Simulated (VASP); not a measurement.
**KMgH3: polarisation by the Berry phase**

Aim: the change of polarisation as one atom of KMgH3 moves. The cell has space group Pm-3m. The start is a cell from a database of measured crystal structures.

Calculated with VASP 6.6.1; r2SCAN; plane waves and PAW (K_sv, Mg, H), in the first sound run; inputs show where later runs differ.

**1. The starting structure**

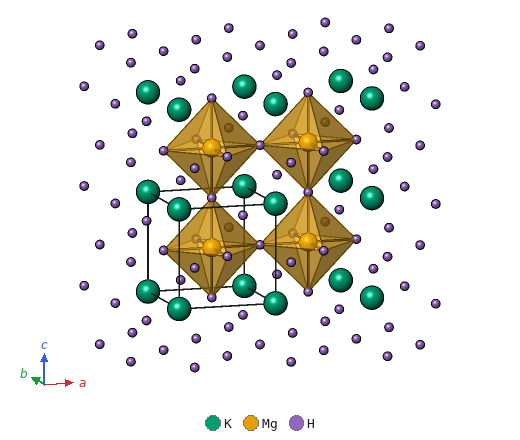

Start, viewed slightly off an axis; potassium teal, magnesium orange, hydrogen purple. 2×1×2 cells are drawn. Some periodic images of atoms are drawn too.

**2. Relaxation**

The atoms are relaxed first inside the given cell, which is kept (ISIF = 2), since local probes depend on the positions.

Input file INCAR:

```
SYSTEM = KMgH3
PREC = Accurate
ENCUT = 400
EDIFF = 1E-06
NELM = 100
ISMEAR = 0
SIGMA = 0.05
LREAL = .FALSE.
ALGO = Normal
METAGGA = R2SCAN
LASPH = .TRUE.
NBANDS = 13
LWAVE = .FALSE.
LCHARG = .FALSE.
KPAR = 2
IBRION = 2
NSW = 60
ISIF = 2
EDIFFG = -0.01
```

Input file POSCAR:

```
KMgH3
1.0
    4.0250000000      0.0000000000      0.0000000000
    0.0000000000      4.0250000000      0.0000000000
    0.0000000000      0.0000000000      4.0250000000
K Mg H
1 1 3
Direct
    0.0000000000      0.0000000000      0.0000000000
    0.5000000000      0.5000000000      0.5000000000
    0.0000000000      0.5000000000      0.5000000000
    0.5000000000      0.0000000000      0.5000000000
    0.5000000000      0.5000000000      0.0000000000
```

Input file KPOINTS:

```
Automatic mesh
0
Gamma
5 5 5
0 0 0
```

The projector-augmented-wave data sets are K_sv, Mg and H (PBE family, release 64).

Launch:

```sh
$ mpirun -np 2 vasp_std
```

Output:

```text
[banner, memory and clock lines left out]
running    2 mpi-ranks, on    1 nodes
 distrk:  each k-point on    1 cores,    2 groups
 distr:  one band on    1 cores,    1 groups

 POSCAR found type information on POSCAR K MgH
 POSCAR found :  3 types and       5 ions
|                                                                             |
|               ----> ADVICE to this user running VASP <----                  |
|                                                                             |
|     You enforced a specific xc type in the INCAR file but a different       |
|     [... a line on the potential file left out ...]
|     I HOPE YOU KNOW WHAT YOU ARE DOING!                                     |
|                                                                             |

 LDA part: xc-table for (None), standard interpolation
 POSCAR, INCAR and KPOINTS ok, starting setup
 FFT: planning ... GRIDC
 FFT: planning ... GRID_SOFT
 FFT: planning ... GRID
 WAVECAR not read
 entering main loop
       N       E                     dE             d eps       ncg     rms          rms(c)
DAV:   1     0.357905147390E+02    0.35791E+02   -0.51626E+03   260   0.780E+02
DAV:   2    -0.229175114900E+02   -0.58708E+02   -0.56937E+02   325   0.212E+02
DAV:   3    -0.257648053475E+02   -0.28473E+01   -0.28386E+01   395   0.364E+01
DAV:   4    -0.258443495991E+02   -0.79544E-01   -0.79530E-01   392   0.556E+00
DAV:   5    -0.258453164703E+02   -0.96687E-03   -0.96669E-03   374   0.620E-01    0.609E+00
DAV:   6    -0.226396678408E+02    0.32056E+01   -0.12942E+00   396   0.101E+01    0.325E+00
DAV:   7    -0.222957921330E+02    0.34388E+00   -0.67784E-01   330   0.479E+00    0.888E-01
DAV:   8    -0.223049973050E+02   -0.92052E-02   -0.34467E-02   313   0.141E+00    0.501E-01
DAV:   9    -0.223086286742E+02   -0.36314E-02   -0.32824E-03   361   0.643E-01    0.113E-01
DAV:  10    -0.223086089469E+02    0.19727E-04   -0.61709E-04   358   0.180E-01    0.526E-02
DAV:  11    -0.223086103390E+02   -0.13920E-05   -0.68261E-05   335   0.697E-02    0.549E-03
DAV:  12    -0.223086105669E+02   -0.22797E-06   -0.52858E-06   364   0.181E-02
   1 F= -.22308611E+02 E0= -.22308611E+02  d E =-.223086E+02
 curvature:   0.00 expect dE= 0.000E+00 dE for cont linesearch  0.000E+00
 trial: gam= 0.00000 g(F)=  0.000E+00 g(S)=  0.000E+00 ort = 0.000E+00 (trialstep = 0.100E+01)
 search vector abs. value=  0.100E-09
 reached required accuracy - stopping structural energy minimisation
```

It took 9 s on 2 MPI ranks of AMD EPYC 9R45, shared host; peak memory 0.26 GiB; 17 s of CPU time.

Lines that name or quote the potential files are left out of all logs, and their timing lines are given in words.

OUTCAR, selected parts (step 2):

```text
ion  position               nearest neighbor table
   1  0.000  0.000  0.000-   2 3.49   2 3.49   2 3.49   2 3.49   2 3.49   2 3.49   2 3.49   2 3.49

  LATTYP: Found a simple cubic cell.
 ALAT       =     4.0250000000

 Subroutine GETGRP returns: Found 48 space group operations
 (whereof 48 operations were pure point group operations)

The static configuration has the point symmetry O_h .

 Found     10 irreducible k-points:

   k-points           NKPTS =     10   k-points in BZ     NKDIM =     10   number of bands    NBANDS=     13

   dimension x,y,z NGX =    28 NGY =   28 NGZ =   28
   dimension x,y,z NGXF=    56 NGYF=   56 NGZF=   56

   ENCUT  =  400.0 eV  29.40 Ry    5.42 a.u.   6.56  6.56  6.56*2*pi/ulx,y,z

   NELECT =      14.0000    total number of electrons

 k-points in reciprocal lattice and weights: Automatic mesh
   0.00000000  0.00000000  0.00000000       0.008
   0.20000000  0.00000000  0.00000000       0.048
   0.40000000  0.00000000  0.00000000       0.048
   0.20000000  0.20000000  0.00000000       0.096
   0.40000000  0.20000000  0.00000000       0.192
   0.40000000  0.40000000  0.00000000       0.096
   0.20000000  0.20000000  0.20000000       0.064
   0.40000000  0.20000000  0.20000000       0.192
   0.40000000  0.40000000  0.20000000       0.192
   0.40000000  0.40000000  0.40000000       0.064

 average (electrostatic) potential at core
       1 -40.0482       2 -43.7200       3 -36.0251       4 -36.0251       5 -36.0251

 E-fermi :  -0.3468

 k-point     1 :       0.0000    0.0000    0.0000
  band No.  band energies     occupation
    ...
      3     -13.3617      2.00000
      4     -13.3617      2.00000
      5      -6.0105      2.00000
      6      -0.9801      2.00000
      7      -0.9801      2.00000
      8       5.9235      0.00000
      9       5.9235      0.00000
     10       5.9235      0.00000
     11       8.2958      0.00000
     12       8.2958      0.00000
    ...

 k-point     2 :       0.2000    0.0000    0.0000
  band No.  band energies     occupation
    ...
      3     -13.3550      2.00000
      4     -13.3550      2.00000
      5      -5.6342      2.00000
      6      -1.5719      2.00000
      7      -0.8442      2.00000
      8       5.7848      0.00000
      9       5.7848      0.00000
     10       6.2095      0.00000
     11       7.3307      0.00000
     12       8.6864      0.00000
    ...

 k-point     3 :       0.4000    0.0000    0.0000
  band No.  band energies     occupation
    ...
      3     -13.3440      2.00000
      4     -13.3440      2.00000
      5      -4.6846      2.00000
      6      -2.8611      2.00000
      7      -0.5978      2.00000
      8       5.5426      0.00000
      9       5.5426      0.00000
     10       6.1594      0.00000
     11       7.3384      0.00000
     12       9.2469      0.00000
    ...

  Total       -0.5458074     -0.5458074     -0.5458074      0.0000000      0.0000000     -0.0000000
  in kB      -13.4107290    -13.4107290    -13.4107290      0.0000000      0.0000000     -0.0000000
  external PRESSURE =     -13.4107290 kB  Pullay stress =       0.0000000 kB

  energy-cutoff  :      400.00
  volume of cell :       65.21
      direct lattice vectors                 reciprocal lattice vectors
     4.025000000  0.000000000  0.000000000     0.248447205  0.000000000  0.000000000
     0.000000000  4.025000000  0.000000000     0.000000000  0.248447205  0.000000000
     0.000000000  0.000000000  4.025000000     0.000000000  0.000000000  0.248447205

 POSITION                                       TOTAL-FORCE (eV/Angst)
 -----------------------------------------------------------------------------------
      0.00000      0.00000      0.00000         0.000000      0.000000      0.000000
      2.01250      2.01250      2.01250         0.000000      0.000000      0.000000
      0.00000      2.01250      2.01250         0.000000      0.000000      0.000000
      2.01250      0.00000      2.01250         0.000000      0.000000      0.000000
      2.01250      2.01250      0.00000         0.000000      0.000000      0.000000
 -----------------------------------------------------------------------------------
    total drift:                               -0.000000     -0.000000     -0.000000

  FREE ENERGIE OF THE ION-ELECTRON SYSTEM (eV)
  ---------------------------------------------------
  free  energy   TOTEN  =       -22.3086105669 eV

  energy  without entropy=      -22.3086105669  energy(sigma->0) =      -22.30861057

 reached required accuracy - stopping structural energy minimisation

[... 3 further parts left out ...]
```

The PAW data sets were made with PBE, which is usual practice but a small mismatch for other functionals. The run keeps the 48 symmetry operations of its start, so it cannot find a distortion of lower symmetry.

The forces vanish from the start, and no atom moves.

Numbers from this step:

```yaml
free_energy_toten: -22.31 eV
fermi_energy: -0.3468 eV
pressure: -1.341 GPa
```

The forces stay under 1e-4 eV/Å.

**3. Ground state**

This step: LDA; plane waves and PAW (K_sv, Mg, H) (VASP 6.6.1).

Linear response needs an insulator, so the gap is checked first.

Input file INCAR:

```
SYSTEM = KMgH3
PREC = Accurate
ENCUT = 400
EDIFF = 1E-07
NELM = 100
ISMEAR = 0
SIGMA = 0.01
LREAL = .FALSE.
ALGO = Normal
GGA = CA
NBANDS = 13
LORBIT = 11
LWAVE = .FALSE.
LCHARG = .FALSE.
KPAR = 2
```

POSCAR is that of step 2.

Input file KPOINTS:

```
Automatic mesh
0
Gamma
6 6 6
0 0 0
```

Launch:

```sh
$ mpirun -np 2 vasp_std
```

Output:

```text
[banner, memory and clock lines left out]
running    2 mpi-ranks, on    1 nodes
 distrk:  each k-point on    1 cores,    2 groups
 distr:  one band on    1 cores,    1 groups

 POSCAR found type information on POSCAR K MgH
 POSCAR found :  3 types and       5 ions
 [... a notice as in an earlier step ...]

 LDA part: xc-table for (Slater(with rela. corr.)+CA(PZ))
 , standard interpolation
 POSCAR, INCAR and KPOINTS ok, starting setup
 FFT: planning ... GRIDC
 FFT: planning ... GRID_SOFT
 FFT: planning ... GRID
 WAVECAR not read
 entering main loop
       N       E                     dE             d eps       ncg     rms          rms(c)
DAV:   1     0.417921699830E+02    0.41792E+02   -0.54797E+03   520   0.778E+02
DAV:   2    -0.130067094996E+02   -0.54799E+02   -0.52625E+02   630   0.198E+02
DAV:   3    -0.153731304652E+02   -0.23664E+01   -0.23591E+01   815   0.331E+01
DAV:   4    -0.154466764977E+02   -0.73546E-01   -0.73513E-01   710   0.467E+00
DAV:   5    -0.154477999277E+02   -0.11234E-02   -0.11234E-02   772   0.568E-01    0.597E+00
DAV:   6    -0.146992534240E+02    0.74855E+00   -0.49216E-01   630   0.424E+00    0.416E+00
DAV:   7    -0.144647648155E+02    0.23449E+00   -0.59120E-01   643   0.406E+00    0.181E+00
DAV:   8    -0.144688080721E+02   -0.40433E-02   -0.42721E-02   616   0.170E+00    0.202E-01
DAV:   9    -0.144686913557E+02    0.11672E-03   -0.23538E-03   720   0.330E-01    0.103E-01
DAV:  10    -0.144686706780E+02    0.20678E-04   -0.41463E-04   688   0.148E-01    0.306E-02
DAV:  11    -0.144686690541E+02    0.16239E-05   -0.89772E-06   719   0.198E-02    0.701E-03
DAV:  12    -0.144686683842E+02    0.66989E-06   -0.29894E-06   673   0.876E-03    0.156E-03
DAV:  13    -0.144686683629E+02    0.21353E-07   -0.28128E-07   656   0.349E-03
   1 F= -.14468668E+02 E0= -.14468668E+02  d E =-.699916E-35
```

It took 3 s on 2 MPI ranks; peak memory 0.22 GiB.

From OUTCAR (step 3):

```text
The static configuration has the point symmetry O_h .

 Found     20 irreducible k-points:

   k-points           NKPTS =     20   k-points in BZ     NKDIM =     20   number of bands    NBANDS=     13

   NELECT =      14.0000    total number of electrons

 E-fermi :  -0.2244

 k-point     1 :       0.0000    0.0000    0.0000
  band No.  band energies     occupation
    ...
      3     -12.7173      2.00000
      4     -12.7173      2.00000
      5      -5.9401      2.00000
      6      -0.8075      2.00000
      7      -0.8075      2.00000
      8       5.1888      0.00000
      9       5.1888      0.00000
     10       5.1888      0.00000
     11       7.5377      0.00000
     12       7.5377      0.00000
    ...

 k-point     2 :       0.1667    0.0000    0.0000
  band No.  band energies     occupation
    ...
      3     -12.7118      2.00000
      4     -12.7118      2.00000
      5      -5.6718      2.00000
      6      -1.2526      2.00000
      7      -0.6981      2.00000
      8       5.0822      0.00000
      9       5.0822      0.00000
     10       5.3443      0.00000
     11       6.8199      0.00000
     12       7.8078      0.00000
    ...

  Total       -1.2890478     -1.2890478     -1.2890478     -0.0000000     -0.0000000      0.0000000
  in kB      -31.6724721    -31.6724721    -31.6724721     -0.0000000     -0.0000000      0.0000000
  external PRESSURE =     -31.6724721 kB  Pullay stress =       0.0000000 kB

 POSITION                                       TOTAL-FORCE (eV/Angst)
 -----------------------------------------------------------------------------------
      0.00000      0.00000      0.00000         0.000000      0.000000      0.000000
      2.01250      2.01250      2.01250         0.000000      0.000000      0.000000
      0.00000      2.01250      2.01250         0.000000      0.000000      0.000000
      2.01250      0.00000      2.01250         0.000000      0.000000      0.000000
      2.01250      2.01250      0.00000         0.000000      0.000000      0.000000
 -----------------------------------------------------------------------------------
    total drift:                               -0.000000     -0.000000      0.000000

  FREE ENERGIE OF THE ION-ELECTRON SYSTEM (eV)
  ---------------------------------------------------
  free  energy   TOTEN  =       -14.4686683629 eV

  energy  without entropy=      -14.4686683629  energy(sigma->0) =      -14.46866836

 total charge
# of ion       s       p       d       tot
------------------------------------------
    1        1.955   5.515   0.045   7.515
    2        0.161   0.150   0.034   0.345
    3        0.520   0.002   0.000   0.522
    4        0.520   0.002   0.000   0.522
    5        0.520   0.002   0.000   0.522
--------------------------------------------------
tot          3.677   5.670   0.079   9.426

[... 6 parts as in an earlier step ...]

[... 6 further parts left out ...]
```

The gap is read on the k-mesh alone, so it is an upper bound where the band edges lie off the mesh. The PAW data sets were made with PBE, though LDA sets exist; this is a small mismatch.

Numbers from this step:

- free energy (TOTEN): -14.47 eV
- Fermi energy: -0.2244 eV
- pressure: -3.167 GPa
- gap on the k-mesh: 2.072 eV
- least direct gap on the k-mesh: 4.239 eV

The cell has a gap of 2.07 eV on this mesh and a pressure of -3.2 GPa, which holds the misfit of the given cell and coordinates with this functional, and any error of cutoff, mesh and data sets.

(Part 1 of 3 ends here.)

[Lines on the potential files, build, host, timing and source positions are cut from VASP's logs without a mark.]

[Logs are printed without paths, hosts, clocks, repeated set-up lines and the standing remarks that a program may print on its own settings, such as how far it seeks lower states.]

[Hosts, paths, dates, database ids (printed as entryN), source tags and the programs' standing remarks are cut or masked in the printed files.]
